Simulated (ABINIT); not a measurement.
Geometry relaxation, with input and output: AlSn (part 1 of 2)

AlSn (Pm, 2 atoms in the cell), computed with Kohn-Sham DFT of a periodic cell, PBE, JTH PAW PBE v2.0, no spin polarisation (ABINIT 10.8.3).

The structure derives from a Materials Project entry. The geometry was changed: shear strain of 2 %.

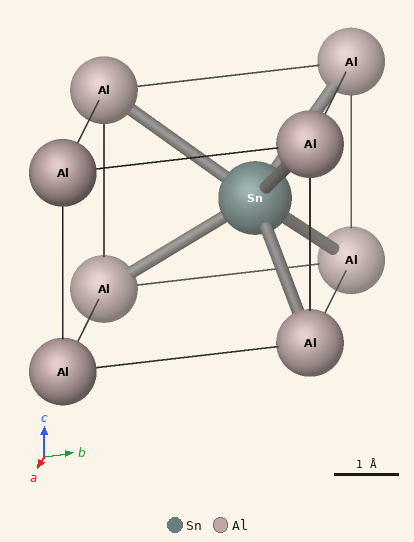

Figure 1. The input geometry (ball-and-stick view of the cell of the calculation, seen at an oblique angle). An atom can appear more than once, as a periodic image.

Input file
```
# Pseudopotentials
pp_dirpath "./"
pseudos "Sn.GGA_PBE-JTH.xml, Al.GGA_PBE-JTH.xml"

# Structure
acell 3*1.0
rprim
     7.9332698559     0.0793326986     0.0000000000
    -3.8979307956     6.8307468809     0.0000000000
     0.0000000000     0.0000000000     6.2490351660
ntypat 2
znucl 50 13
natom 2
typat 1 2
xred
     0.3333333333     0.6666666667     0.5000000000
     0.0000000000     0.0000000000     0.0000000000
chkprim 0
chksymtnons 0
tolsym 1.0e-6

# Plane-wave basis
ecut 598.650497 eV
pawecutdg 44.0
pawxcdev 0

# k points
kptopt 1
ngkpt 5 5 5
nshiftk 1
shiftk 0.0 0.0 0.0

# Exchange and correlation
ixc 11

# Bands and occupations
nband 13
occopt 3
tsmear 0.05 eV

# SCF cycle
nstep 100
tolvrs 1.0e-9

# Output
iomode 3
prtwf 0
prtden 0
prteig 0
prtebands 0
enunit 1

# Relaxation
ionmov 2
ntime 60
tolmxf 0.0002
```

Machine: 1 thread of Arm Neoverse V1, 24 GiB of memory available, shared host.

Launch command:
```bash
abinit run.abi > log 2>&1
```

Output
```
.Version 10.8.3 of ABINIT
 Symmetries : space group Pm (#  6); Bravais mP (primitive monocl.)
================================================================================
 Values of the parameters that define the memory need of the present run
     intxc =       0    ionmov =       2      iscf =      17    lmnmax =      18
     lnmax =       6     mgfft =      36  mpssoang =       3    mqgrid =    3001
     natom =       2  nloc_mem =       2    nspden =       1   nspinor =       1
    nsppol =       1      nsym =       2    n1xccc =       1    ntypat =       2
    occopt =       3   xclevel =       2
       mpw =        1699          nfft =       38880          nkpt =          39
 PAW method is used; the additional fine FFT grid is defined by:
   mgfftf=        48    nfftf =     92160
================================================================================
================================================================================

--------------------------------------------------------------------------------
------------- Echo of variables that govern the present computation ------------
--------------------------------------------------------------------------------
 -outvars: echo values of preprocessed input variables --------
            acell      1.0000000000E+00  1.0000000000E+00  1.0000000000E+00 Bohr
              amu      1.18710000E+02  2.69815390E+01
          chkprim           0
      chksymtnons           0
             ecut      2.20000000E+01 Hartree
           enunit           1
           ionmov           2
              ixc          11
         kptrlatt        5    0    0      0    5    0      0    0    5
          kptrlen      3.12451758E+01
            natom           2
            nband          13
            ngfft          36      36      30
          ngfftdg          48      48      40
             nkpt          39
            nstep         100
             nsym           2
            ntime          60
           ntypat           2
           occopt           3
        pawecutdg      4.40000000E+01 Hartree
         pawxcdev           0
           prtden           0
        prtebands           0
           prteig           0
            prtwf           0
            rprim      7.9332698559E+00  7.9332698600E-02  0.0000000000E+00
                      -3.8979307956E+00  6.8307468809E+00  0.0000000000E+00
                       0.0000000000E+00  0.0000000000E+00  6.2490351660E+00
          spgroup           6
           tolmxf      2.00000000E-04
           tolsym      1.00000000E-06
           tolvrs      1.00000000E-09
           tsmear      1.83746611E-03 Hartree
            typat      1  2
           useylm           1
           xangst      2.4237773865E-02  2.4237774057E+00  1.6534234989E+00
                       0.0000000000E+00  0.0000000000E+00  0.0000000000E+00
            xcart      4.5802754506E-02  4.5802754870E+00  3.1245175830E+00
                       0.0000000000E+00  0.0000000000E+00  0.0000000000E+00
             xred      3.3333333330E-01  6.6666666670E-01  5.0000000000E-01
                       0.0000000000E+00  0.0000000000E+00  0.0000000000E+00
            znucl       50.00000   13.00000

================================================================================

 chkinp: Checking input parameters for consistency.

================================================================================
== DATASET  1 ==================================================================

--- !DatasetInfo
iteration_state: {dtset: 1, }
dimensions: {natom: 2, nkpt: 39, mband: 13, nsppol: 1, nspinor: 1, nspden: 1, mpw: 1699, }
cutoff_energies: {ecut:  22.0, pawecutdg:  44.0, }
electrons: {nelect:   1.70000000E+01, charge:   0.00000000E+00, occopt:   3.00000000E+00, tsmear:   1.83746611E-03, }
meta: {optdriver: 0, ionmov: 2, optcell: 0, iscf: 17, paral_kgb: 0, }
...

 Exchange-correlation functional for the present dataset will be:
  GGA: Perdew-Burke-Ernzerhof functional - ixc=11
  J.P.Perdew, K.Burke, M.Ernzerhof, PRL 77, 3865 (1996)

 Real(R)+Recip(G) space primitive vectors, cartesian coordinates (Bohr,Bohr^-1):
 R(1)=  7.9332699  0.0793327  0.0000000  G(1)=  0.1253362  0.0715225  0.0000000
 R(2)= -3.8979308  6.8307469  0.0000000  G(2)= -0.0014557  0.1455662  0.0000000
 R(3)=  0.0000000  0.0000000  6.2490352  G(3)=  0.0000000  0.0000000  0.1600247
 Unit cell volume ucvol=  3.4056862E+02 bohr^3
 Angles (23,13,12)=  9.00000000E+01  9.00000000E+01  1.19138082E+02 degrees

 Coarse grid specifications (used for wave-functions):

 getcut: wavevector=  0.0000  0.0000  0.0000  ngfft=  36  36  30
         ecut(hartree)=     22.000   => boxcut(ratio)=   2.14951

 Fine grid specifications (used for densities):

 getcut: wavevector=  0.0000  0.0000  0.0000  ngfft=  48  48  40
         ecut(hartree)=     44.000   => boxcut(ratio)=   2.02658

--- Pseudopotential description ------------------------------------------------
- pspini: atom type   1  psp file is ./Sn.GGA_PBE-JTH.xml
 Pseudopotential format is: paw10
 basis_size (lnmax)=  6 (lmn_size= 18), orbitals=   0   0   1   1   2   2
 Spheres core radius: rc_sph= 2.51086398
 Shapefunction is BESSEL type: shapef(r,l)=aa(1,l)*jl(q(1,l)*r)+aa(2,l)*jl(q(2,l)*r)
 Radius for shape functions =  1.40702157
 Compensation charge density is not taken into account in XC energy/potential

- pspini: atom type   2  psp file is ./Al.GGA_PBE-JTH.xml
 Pseudopotential format is: paw10
 basis_size (lnmax)=  4 (lmn_size=  8), orbitals=   0   0   1   1
 Spheres core radius: rc_sph= 1.90363307
 Shapefunction is SIN type: shapef(r)=[sin(pi*r/rshp)/(pi*r/rshp)]**2
 Radius for shape functions =  1.60786206
 Compensation charge density is not taken into account in XC energy/potential

   3.75176236E+02                                ecore*ucvol(ha*bohr**3)
--------------------------------------------------------------------------------

================================================================================

=== [ionmov= 2] Broyden-Fletcher-Goldfarb-Shanno method (forces)
================================================================================

--- Iteration: ( 1/60) Internal Cycle: (1/1)
--------------------------------------------------------------------------------

---SELF-CONSISTENT-FIELD CONVERGENCE--------------------------------------------

--- !BeginCycle
iteration_state: {dtset: 1, itime: 1, icycle: 1, }
solver: {iscf: 17, nstep: 100, nline: 4, wfoptalg: 10, }
tolerances: {tolvrs: 1.00E-09, }
...

     iter   Etot(hartree)      deltaE(h)  residm     nres2
 ETOT  1  -71.748754129919    -7.175E+01 1.285E-01 8.493E-01
 ETOT  2  -71.800821085300    -5.207E-02 1.259E-02 2.355E-01
 ETOT  3  -71.800686901555     1.342E-04 1.932E-03 5.541E-02
 ETOT  4  -71.800649865751     3.704E-05 1.204E-03 1.516E-03
 ETOT  5  -71.800652852642    -2.987E-06 3.681E-04 1.129E-04
 ETOT  6  -71.800653650812    -7.982E-07 6.274E-04 6.821E-06
 ETOT  7  -71.800653716304    -6.549E-08 2.121E-04 4.551E-07
 ETOT  8  -71.800653722169    -5.864E-09 4.229E-04 1.036E-08
 ETOT  9  -71.800653722201    -3.197E-11 1.169E-04 6.941E-10

 At SCF step    9       nres2   =  6.94E-10 < tolvrs=  1.00E-09 =>converged.

 Cartesian components of stress tensor (hartree/bohr^3)
  sigma(1 1)=  9.80366925E-07  sigma(3 2)=  0.00000000E+00
  sigma(2 2)=  9.20101327E-07  sigma(3 1)=  0.00000000E+00
  sigma(3 3)=  2.59331686E-05  sigma(2 1)=  2.81944518E-05

--- !ResultsGS
iteration_state: {dtset: 1, itime: 1, icycle: 1, }
comment   : Summary of ground state results
lattice_vectors:
- [  7.9332699,   0.0793327,   0.0000000, ]
- [ -3.8979308,   6.8307469,   0.0000000, ]
- [  0.0000000,   0.0000000,   6.2490352, ]
lattice_lengths: [   7.93367,    7.86467,    6.24904, ]
lattice_angles: [ 90.000,  90.000, 119.138, ] # degrees, (23, 13, 12)
lattice_volume:   3.4056862E+02
convergence: {deltae: -3.197E-11, res2:  6.941E-10, residm:  1.169E-04, diffor: null, }
etotal    :  -7.18006537E+01
entropy   :   0.00000000E+00
fermie    :   2.13606962E-01
cartesian_stress_tensor: # hartree/bohr^3
- [  9.80366925E-07,   2.81944518E-05,   0.00000000E+00, ]
- [  2.81944518E-05,   9.20101327E-07,   0.00000000E+00, ]
- [  0.00000000E+00,   0.00000000E+00,   2.59331686E-05, ]
pressure_GPa:  -2.7296E-01
xred      :
- [  3.3333E-01,   6.6667E-01,   5.0000E-01, Sn]
- [  0.0000E+00,   0.0000E+00,   0.0000E+00, Al]
cartesian_forces: # hartree/bohr
- [  1.13980630E-03,  -4.80220960E-05,  -0.00000000E+00, ]
- [ -1.13980630E-03,   4.80220960E-05,  -0.00000000E+00, ]
force_length_stats: {min:   1.14081748E-03, max:   1.14081748E-03, mean:   1.14081748E-03, }
...

 Integrated electronic density in atomic spheres:
 ------------------------------------------------
 Atom  Sphere_radius  Integrated_density
    1        2.51086         11.93883372
    2        1.90363          0.70135253

---OUTPUT-----------------------------------------------------------------------

 Cartesian coordinates (xcart) [bohr]
  4.58027545056264E-02  4.58027548702505E+00  3.12451758300000E+00
  0.00000000000000E+00  0.00000000000000E+00  0.00000000000000E+00
 Reduced coordinates (xred)
  3.33333333300000E-01  6.66666666700000E-01  5.00000000000000E-01
  0.00000000000000E+00  0.00000000000000E+00  0.00000000000000E+00
 Cartesian forces (fcart) [Ha/bohr]; max,rms= 1.13981E-03 6.58651E-04 (free atoms)
  1.13980630390563E-03 -4.80220959536934E-05 -0.00000000000000E+00
 -1.13980630390563E-03  4.80220959536934E-05 -0.00000000000000E+00
 Gradient of E wrt nuclear positions in reduced coordinates (gred)
 -9.03858126987491E-03  4.77091287516275E-03 -0.00000000000000E+00
  9.03858126987491E-03 -4.77091287516275E-03 -0.00000000000000E+00
 Total energy (etotal) [Ha]= -7.18006537222005E+01

--- Iteration: ( 2/60) Internal Cycle: (1/1)
--------------------------------------------------------------------------------

---SELF-CONSISTENT-FIELD CONVERGENCE--------------------------------------------

--- !BeginCycle
iteration_state: {dtset: 1, itime: 2, icycle: 1, }
solver: {iscf: 17, nstep: 100, nline: 4, wfoptalg: 10, }
tolerances: {tolvrs: 1.00E-09, }
...

     iter   Etot(hartree)      deltaE(h)  residm     nres2
 ETOT  1  -71.800657179238    -7.180E+01 5.237E-05 8.480E-04
 ETOT  2  -71.800656145557     1.034E-06 2.093E-05 2.577E-05
 ETOT  3  -71.800656199733    -5.418E-08 3.362E-05 3.202E-06
 ETOT  4  -71.800656207555    -7.822E-09 8.112E-06 5.734E-08
 ETOT  5  -71.800656207529     2.595E-11 1.250E-05 1.830E-09
 ETOT  6  -71.800656207536    -6.878E-12 3.059E-06 1.687E-10

 At SCF step    6       nres2   =  1.69E-10 < tolvrs=  1.00E-09 =>converged.

 Cartesian components of stress tensor (hartree/bohr^3)
  sigma(1 1)=  1.11953377E-06  sigma(3 2)=  0.00000000E+00
  sigma(2 2)=  9.73580474E-07  sigma(3 1)=  0.00000000E+00
  sigma(3 3)=  2.59187285E-05  sigma(2 1)=  2.78079900E-05
```

Cost: the PBE relaxation behind this (2 atoms in its input) took 67 s (wall time) on one thread of Arm Neoverse V1. The machine was shared with other jobs, which can slow a run.
